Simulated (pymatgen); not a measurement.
# Two forms of BaMn₂As₂ told apart by their powder lines

BaMn₂As₂ is shown here in two structures: tetragonal I4/mmm with a = 4.264 Å and c = 13.381 Å, and monoclinic C2/m with a = 14.021 Å, b = 4.120 Å, c = 8.241 Å and β = 107.6°; both cells were computed by DFT. Both are simulations from the crystal structure: Cu Kα₁ radiation (1.5406 Å), from 2° to 35°, kinematic theory, the atoms at rest. Lines under 1 % of the strongest are left out.

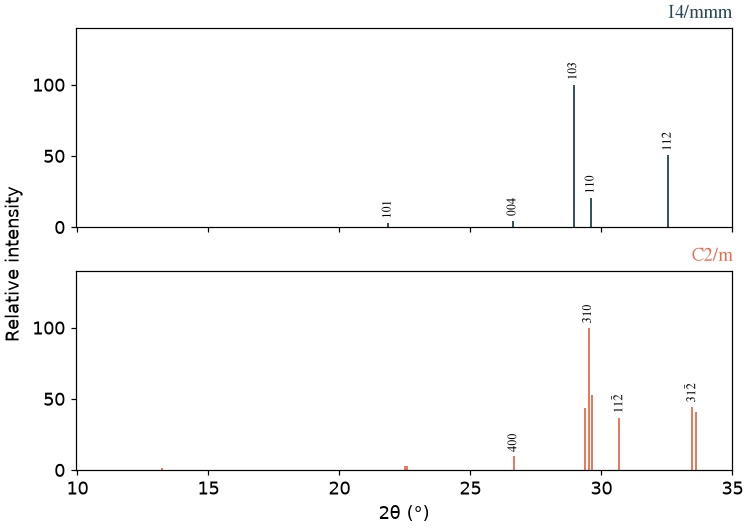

A line at 32.55° (50 %) points to I4/mmm: C2/m has none within 0.6° of it. A line at 33.45° (44 %) points to C2/m: I4/mmm has none within 0.6° of it. The I4/mmm form takes 24.3 Å³ an atom, the C2/m form 22.7 Å³. The simulation doesn't tell which of the two is stable.

What the underlying runs cost (pymatgen, X-ray powder pattern, BaMn2As2): 2 runs, 3.2 to 3.3 s each, on 1 thread of Arm Neoverse N1, shared host.
